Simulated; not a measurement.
# Phonon dispersion of diamond

Diamond (C) in the cubic space group Fd3̄m; a = 3.531 Å. The phonons were computed with LDA from the forces in 4 × 4 × 4 supercells with displaced atoms (a plane-wave cutoff of 420 eV and 12 × 12 × 12 k-points for the unit cell), at the computed lattice constants. The density of states beside it is slightly smoothed.

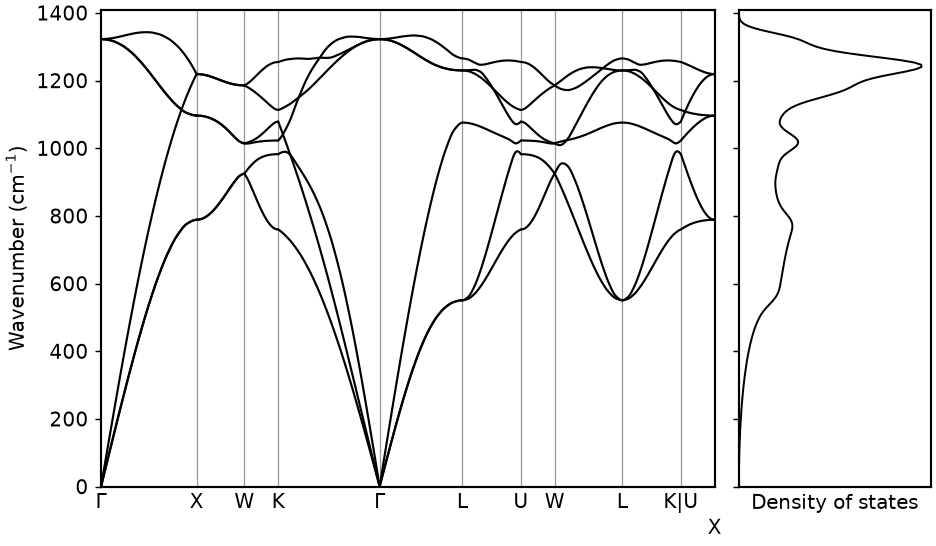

With two atoms in the primitive cell there are six branches, three of them acoustic. On the lines shown the spectrum ends at 1343 cm⁻¹, between Γ and X, about 50 % of the way from Γ. The slopes of the acoustic branches next to Γ give speeds of sound towards X of 12.2 km/s for the two transverse waves and 17.5 km/s for the longitudinal one. At 300 K the thermal energy kT corresponds to 209 cm⁻¹; the harmonic heat capacity then reaches 25 % of the classical 3R per mole of atoms.

```
point                frequencies (cm⁻¹)
    Γ               0.0 (3×), 1323 (3×)
    X    789 (2×), 1097 (2×), 1219 (2×)
    W    925 (2×), 1015 (2×), 1186 (2×)
    K  760, 983, 1023, 1079, 1113, 1255
    L   551 (2×), 1076, 1230 (2×), 1266
    U  760, 983, 1023, 1079, 1113, 1255
```

Cost of the run (finite-displacement phonons and thermal conductivity, LDA, C, 2 atoms in the unit cell, k-mesh 12×12×12, cutoff 420 eV, supercell 4×4×4, third-order supercell 4×4×4, dense mesh 29×29×29): 1.7 min of wall time on 1 × NVIDIA GB200 with 18 threads of Arm Neoverse V2, shared host.
